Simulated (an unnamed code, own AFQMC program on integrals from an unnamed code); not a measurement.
**WNCl (septet): AFQMC on the coupled-cluster ladder, def2-SVP**

How near does AFQMC come to the top of the ladder for WNCl (septet)?

Computed with the unnamed code, Gaussian basis, and an in-house AFQMC program on its integrals; all values are calculated. Level: def2-SVP, frozen cores.

The runs, in order: CCSD(T) on UHF; PBE (unrestricted); CCSDT(Q) on UHF; CCSD(T) on UHF; r2SCAN (unrestricted); PBE0 (unrestricted); B3LYP (unrestricted); wB97M-V (unrestricted); CCSD(T) on UHF; B2PLYP (unrestricted); Phaseless AFQMC, CISD trial on UHF.

2 further runs of the same task are left out: 2 that didn't finish.

## 1. The system

The geometry is a PBE0/def2-TZVP stationary point (not a proven minimum) of the parent state, kept for this charge and spin. No spin-orbit coupling is included. Elements past krypton take def2 core potentials.

3 atoms, charge 0, spin multiplicity 7.

Atoms are counted from 1 here; the program's logs count them from 0.

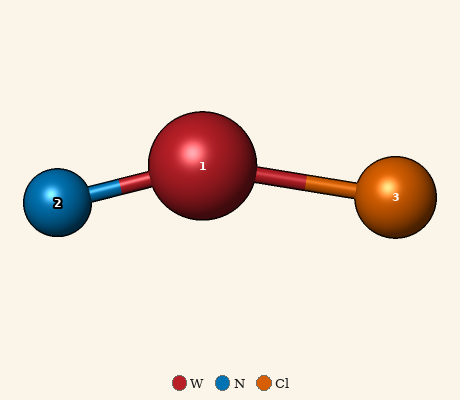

The geometry (tungsten red, nitrogen blue, chlorine orange); atoms are numbered from 1 in the order of the file.

Geometry (Å):

| atom | x (Å) | y (Å) | z (Å) |
| --- | --- | --- | --- |
| W1 | 0.0000 | -0.0655 | -0.2467 |
| N2 | 0.0000 | 0.4774 | -1.9119 |
| Cl3 | 0.0000 | 0.1511 | 2.0344 |

## 2. CCSD(T) on UHF

Contents of in.yaml:

```yaml
crystal:
  periodic: [false, false, false]
  atoms:
    - {symbol: W, position_ang: [0.000000, -0.065512, -0.246664]}
    - {symbol: N, position_ang: [0.000000, 0.477417, -1.911902]}
    - {symbol: Cl, position_ang: [0.000000, 0.151094, 2.034417]}
basis:
  gaussian: {orbitals: def2-SVP}
magnetization: {spin_polarized: true, initial_magnetization: 6}
correlation: {method: ccsd_t, electrons: outside_noble_gas, hamiltonian_folder: ham}
```

Run with:

```sh
> dft run in.yaml --threads 1 --pin off --events-out ev --progress --plain --max-ram 16896MiB --backend cuda --devices 0, --max-vram 18GiB
```

Log, cut to the lines that bear on the results:

```text
Functional definition: HF
  name "HF"
  cite "Fock, Z. Phys. 61, 126 (1930) doi:10.1007/BF01340294"
  parent pbe
[...]
615 factors; integrals over basis functions are off by at most 9.2e-4 eV
[...]
mean field -15783.45621622 eV, -580.0313175351 hartree, gradient 7.0e-6 eV, S^2 12.013591; 27 other end points of the search recorded, 0 dependent functions left out
determinant -15783.45621622 eV, -580.0313175351 hartree, with singles and doubles -15793.01588755 eV, -580.3826289768 hartree
determinant -15783.18247898 eV, -580.0212578772 hartree, with singles and doubles -15792.76562563 eV, -580.3734320209 hartree
determinant -15782.99840186 eV, -580.0144931677 hartree, with singles and doubles -15792.50600857 eV, -580.3638912699 hartree
determinant -15782.92940890 eV, -580.0119577234 hartree, with singles and doubles -15792.27885901 eV, -580.3555436777 hartree
determinant -15782.71945249 eV, -580.0042419676 hartree, with singles and doubles -15792.23540516 eV, -580.3539467782 hartree
determinant -15781.10294970 eV, -579.9448365859 hartree, with singles and doubles -15790.38055893 eV, -580.2857824363 hartree
determinant -15781.01299538 eV, -579.9415308255 hartree, with singles and doubles -15790.28161059 eV, -580.2821461518 hartree
determinant -15781.00093527 eV, -579.9410876247 hartree, with singles and doubles -15790.28827224 eV, -580.2823909628 hartree
determinant -15780.98679026 eV, -579.9405678049 hartree, with singles and doubles -15790.26806886 eV, -580.2816485027 hartree
determinant -15780.55887656 eV, -579.9248422666 hartree, with singles and doubles -15789.76712217 eV, -580.2632390513 hartree
determinant -15780.54902696 eV, -579.9244803005 hartree, with singles and doubles -15789.74115173 eV, -580.2622846553 hartree
determinant -15780.52578753 eV, -579.9236262673 hartree, with singles and doubles -15789.70950491 eV, -580.2611216560 hartree
determinant -15780.45649506 eV, -579.9210798157 hartree, with singles and doubles -15789.66646389 eV, -580.2595399278 hartree
determinant -15780.12825202 eV, -579.9090171065 hartree, with singles and doubles -15789.26004192 eV, -580.2446041958 hartree
determinant -15783.45621622 eV, -580.0313175351 hartree, with singles and doubles -15793.03579258 eV, -580.3833604731 hartree
determinant -15783.18247898 eV, -580.0212578772 hartree, with singles and doubles -15792.79047894 eV, -580.3743453631 hartree
determinant -15782.99840186 eV, -580.0144931677 hartree, with singles and doubles -15792.51793286 eV, -580.3643294793 hartree
10 core orbitals not correlated: weight in the atoms' cores, before any rotation towards them, 0.986 or more for the frozen orbitals, at most 0.008 for the correlated occupied ones
reference -15783.45621622 eV, -580.0313175351 hartree; 12, 6 occupied and 42, 48 virtual orbitals, 615 factors
second order -8.60394522 eV of doubles, -0.00000000 eV of singles
cycle   1  -9.57957218 eV  change    4.2e-6 eV  update   3.1e-6
perturbative correction -0.32629766 eV, -0.0119912179 hartree
Total energy: -15793.36208606 eV, -580.3953515375 hartree
```

It took 7 s on 1 × NVIDIA H100 80GB HBM3 with 1 thread of AMD EPYC 7R13 (Zen 3), shared host; peak host memory 1.7 GiB.

From the report: ⟨S²⟩ of the determinant 12.014 (pure septet: 12.00); correlation -9.9059 eV; T1 0.029; largest double amplitude 0.06.

This run also writes the integrals to the folder ham.

## 3. PBE (unrestricted)

in.yaml, as its differences from that of step 2:

```diff
@@ -9,2 +9,3 @@
 magnetization: {spin_polarized: true, initial_magnetization: 6}
-correlation: {method: ccsd_t, electrons: outside_noble_gas, hamiltonian_folder: ham}
+hamiltonian: {xc: {name: PBE}}
+output: {orbitals: {seedname: orbitals}}
```

Run with:

```sh
> dft run in.yaml --threads 1 --pin off --events-out ev --progress --plain --max-ram 5632MiB --backend cpu
```

Log, cut to the lines that bear on the results:

```text
Functional definition: PBE
  name "PBE"
  cite "Perdew, Burke & Ernzerhof, Phys. Rev. Lett. 77, 3865 (1996) doi:10.1103/PhysRevLett.77.3865"
  parent pbe
[...]
674 factors; their error is unknown
[...]
mean field -15820.90462286 eV, -581.4075210957 hartree, gradient 2.2e-6 eV, S^2 12.005945; 12 other end points of the search recorded, 0 dependent functions left out
reference -15820.90466935 eV, -581.4075228041 hartree; 22, 16 occupied and 42, 48 virtual orbitals, 674 factors
Total energy: -15820.90466935 eV, -581.4075228041 hartree
```

Run time: 17 s. Hardware: 1 thread of AMD EPYC 7R13 (Zen 3), shared host; peak memory 1.7 GiB.

From the report: ⟨S²⟩ of the determinant 12.006 (pure septet: 12.00).

## 4. CCSDT(Q) on UHF

in.yaml, as its differences from that of step 3:

```diff
@@ -9,3 +9,2 @@
 magnetization: {spin_polarized: true, initial_magnetization: 6}
-hamiltonian: {xc: {name: PBE}}
-output: {orbitals: {seedname: orbitals}}
+correlation: {method: ccsdt_q, electrons: outside_noble_gas}
```

Run with:

```sh
> dft run in.yaml --threads 1 --pin off --events-out ev --progress --plain --max-ram 16896MiB --backend cuda --devices 0, --max-vram 18GiB
```

Log, cut to the lines that bear on the results:

```text
Functional definition: HF
  name "HF"
  cite "Fock, Z. Phys. 61, 126 (1930) doi:10.1007/BF01340294"
  parent pbe
[...]
1148 factors; integrals over basis functions are off by at most 1.3e-7 eV
[...]
mean field -15783.45640277 eV, -580.0313243907 hartree, gradient 7.5e-6 eV, S^2 12.013591; 27 other end points of the search recorded, 0 dependent functions left out
determinant -15783.45640277 eV, -580.0313243907 hartree, with singles and doubles -15793.01607071 eV, -580.3826357077 hartree
determinant -15783.18266912 eV, -580.0212648649 hartree, with singles and doubles -15792.76581420 eV, -580.3734389506 hartree
determinant -15782.99859449 eV, -580.0145002468 hartree, with singles and doubles -15792.50619629 eV, -580.3638981685 hartree
determinant -15782.92960259 eV, -580.0119648414 hartree, with singles and doubles -15792.27904634 eV, -580.3555505618 hartree
[...]
determinant -15783.45640277 eV, -580.0313243907 hartree, with singles and doubles -15793.03597558 eV, -580.3833671985 hartree
determinant -15783.18266912 eV, -580.0212648649 hartree, with singles and doubles -15792.79066704 eV, -580.3743522756 hartree
determinant -15782.99859449 eV, -580.0145002468 hartree, with singles and doubles -15792.51812076 eV, -580.3643363848 hartree
10 core orbitals not correlated: weight in the atoms' cores, before any rotation towards them, 0.986 or more for the frozen orbitals, at most 0.008 for the correlated occupied ones
reference -15783.45640277 eV, -580.0313243907 hartree; 12, 6 occupied and 42, 48 virtual orbitals, 1148 factors
second order -8.60394996 eV of doubles, -0.00000000 eV of singles
cycle   1  -9.13424445 eV  change   -5.3e-1 eV  update   1.1e-1
[...]
cycle  40  -10.05233283 eV  change    1.4e-6 eV  update   1.3e-6
perturbative correction -0.06265108 eV, -0.0023023847 hartree
Total energy: -15793.57138667 eV, -580.4030431931 hartree
```

Wall time 18 s (1 × NVIDIA H100 80GB HBM3 with 1 thread of AMD EPYC 7R13 (Zen 3), shared host); peak host memory 1.7 GiB.

From the report: ⟨S²⟩ of the determinant 12.014 (pure septet: 12.00); correlation -10.1150 eV; T1 0.035; largest double amplitude 0.24.

## 5. CCSD(T) on UHF

in.yaml, as its differences from that of step 4:

```diff
@@ -7,4 +7,4 @@
 basis:
-  gaussian: {orbitals: def2-SVP}
+  gaussian: {orbitals: def2-TZVPP}
 magnetization: {spin_polarized: true, initial_magnetization: 6}
-correlation: {method: ccsdt_q, electrons: outside_noble_gas}
+correlation: {method: ccsd_t, electrons: outside_noble_gas}
```

Same command.

Log, cut to the lines that bear on the results:

```text
Functional definition: HF
  name "HF"
  cite "Fock, Z. Phys. 61, 126 (1930) doi:10.1007/BF01340294"
  parent pbe
[...]
824 factors; integrals over basis functions are off by at most 8.4e-4 eV
[...]
mean field -15790.16271732 eV, -580.2777769046 hartree, gradient 1.8e-6 eV, S^2 12.017244; 25 other end points of the search recorded, 0 dependent functions left out
determinant -15790.16271732 eV, -580.2777769046 hartree, with singles and doubles -15802.97189745 eV, -580.7485055924 hartree
determinant -15789.92785936 eV, -580.2691460340 hartree, with singles and doubles -15802.76054935 eV, -580.7407386928 hartree
determinant -15789.73384465 eV, -580.2620161247 hartree, with singles and doubles -15802.52742775 eV, -580.7321716319 hartree
determinant -15789.69661962 eV, -580.2606481303 hartree, with singles and doubles -15802.32861737 eV, -580.7248654854 hartree
[...]
determinant -15786.89196121 eV, -580.1575788349 hartree, with singles and doubles -15800.34562776 eV, -580.6519919612 hartree
determinant -15790.16271732 eV, -580.2777769046 hartree, with singles and doubles -15802.94534620 eV, -580.7475298517 hartree
determinant -15789.92785936 eV, -580.2691460340 hartree, with singles and doubles -15802.73607555 eV, -580.7398392972 hartree
determinant -15789.73384465 eV, -580.2620161247 hartree, with singles and doubles -15802.50113739 eV, -580.7312054789 hartree
10 core orbitals not correlated: weight in the atoms' cores, before any rotation towards them, 0.986 or more for the frozen orbitals, at most 0.009 for the correlated occupied ones
reference -15790.16271732 eV, -580.2777769046 hartree; 12, 6 occupied and 107, 113 virtual orbitals, 824 factors
second order -11.79585661 eV of doubles, -0.00000000 eV of singles
cycle   1  -12.78262859 eV  change    3.0e-7 eV  update   4.9e-6
perturbative correction -0.61676271 eV, -0.0226656114 hartree
Total energy: -15803.56210861 eV, -580.7701954522 hartree
```

It took 24 s on 1 × NVIDIA H100 80GB HBM3 with 1 thread of AMD EPYC 7R13 (Zen 3), shared host; peak host memory 1.7 GiB.

From the report: ⟨S²⟩ of the determinant 12.017 (pure septet: 12.00); correlation -13.3994 eV; T1 0.028; largest double amplitude 0.04.

## 6. r2SCAN (unrestricted)

in.yaml, as its differences from that of step 5:

```diff
@@ -7,4 +7,4 @@
 basis:
-  gaussian: {orbitals: def2-TZVPP}
+  gaussian: {orbitals: def2-SVP}
 magnetization: {spin_polarized: true, initial_magnetization: 6}
-correlation: {method: ccsd_t, electrons: outside_noble_gas}
+hamiltonian: {xc: {name: r2SCAN}}
```

Run with:

```sh
> dft run in.yaml --threads 1 --pin off --events-out ev --progress --plain --max-ram 5632MiB --backend cpu
```

Log, cut to the lines that bear on the results:

```text
Functional definition: r2SCAN
  name "r2SCAN"
  cite "Furness, Kaplan, Ning, Perdew & Sun, J. Phys. Chem. Lett. 11, 8208 (2020) doi:10.1021/acs.jpclett.0c02405"
  cite "Furness, Kaplan, Ning, Perdew & Sun, J. Phys. Chem. Lett. 11, 9248 (2020) doi:10.1021/acs.jpclett.0c03077"
  parent r2scan
[...]
674 factors; their error is unknown
[...]
mean field -15826.36055865 eV, -581.6080230379 hartree, gradient 5.8e-6 eV, S^2 12.009686; 14 other end points of the search recorded, 0 dependent functions left out
reference -15826.36058477 eV, -581.6080239978 hartree; 22, 16 occupied and 42, 48 virtual orbitals, 674 factors
Total energy: -15826.36058477 eV, -581.6080239978 hartree
```

It took 35 s on 1 thread of AMD EPYC 7R13 (Zen 3), shared host; peak memory 1.7 GiB.

From the report: ⟨S²⟩ of the determinant 12.010 (pure septet: 12.00).

(Continued in part 2 of 2.)
